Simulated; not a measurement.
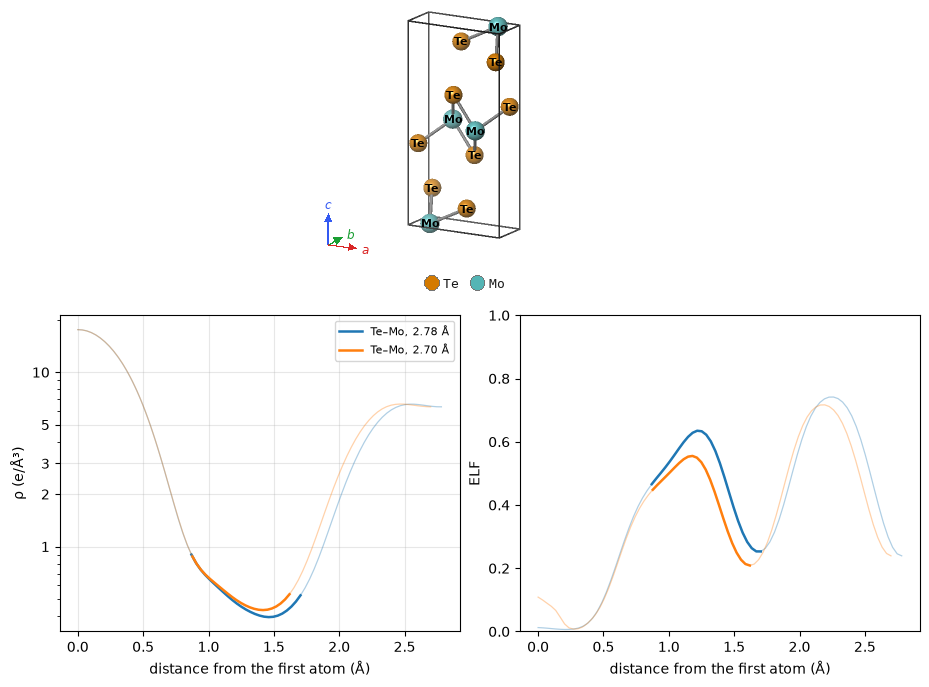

*Te2Mo. Valence charge density (pseudo) and ELF along straight lines between neighbouring atoms. Thin, pale parts lie inside the atomic spheres. The structure is drawn too.*

Space group P2₁/m; a structure from a database of computed crystals, not necessarily the ambient phase; started from the database structure prototype, which need not be the ambient phase; computed without spin polarisation.

These are results of DFT, PBE-D3(BJ), plane waves, PAW, not measurements.

In a PAW calculation such maps are meaningful between the atoms, not at the nuclei.

Question: Compare the contacts.

Answer: Te–Mo (2.78 Å): ρ at the midpoint is about 0.4 e/Å³; the ELF is about 0.55 at the midpoint.
Te–Mo (2.70 Å): ρ at the midpoint is about 0.44 e/Å³; the ELF is about 0.45 at the midpoint.

Timing: the PBE-D3(BJ) relaxation behind this (12 atoms in its input) took 1.9 min of wall time on 8 threads (processor not recorded). The program was a development build.
